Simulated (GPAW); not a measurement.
# NaI with and without local fields

NaI in the cubic space group Fm3̄m, with a = 6.473 Å. The run used LDA in GPAW, with local fields in the random-phase approximation (RPA), on a mesh of 14 × 14 × 14 k-points, with Lorentzian lines of 0.20 eV full width, widened afterwards by a Gaussian of 0.29 eV to dampen the ripples of the k-mesh.

An outer field makes the electrons answer unevenly within the cell, and that unevenness acts back on them. Leaving it out gives the dashed curve.

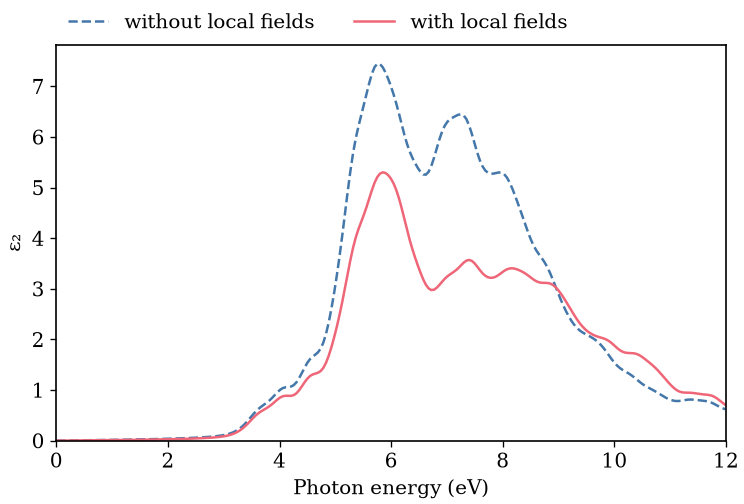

Local fields take the electrons' dielectric constant ε∞ from 3.88 to 3.19, a change of −17.7 %. Over the range shown they shrink the area under ε₂ by 25 %. The tallest peak of ε₂ stays near 5.8 eV while its height goes from 7.44 to 5.30.

Weak waves in the curves can still stem from the k-mesh. Excitons are missing, so measured absorption is stronger near its onset. LDA as a rule gives too small a gap, so direct absorption probably starts at a higher energy in the real crystal. Spin–orbit coupling, sizeable for I, isn't included.

Unless a measurement is named, the values are calculated.

Measured cost of this study's runs, whether or not they are used above (GPAW, LDA, NaI, 2 atoms, cutoff 250 eV), all on 1 thread of Arm Neoverse V1, shared host:

| run | k-mesh | local-field cutoff | wall time |
| --- | --- | --- | --- |
| SCF | 6×6×6 | – | 3.4 s |
| states at fixed density | 14×14×14 | – | 87 s |
| dielectric function | 14×14×14 | 60 eV | 13 s |

Each time is that of one step. Some steps read the files of earlier runs, which need not all be listed here.
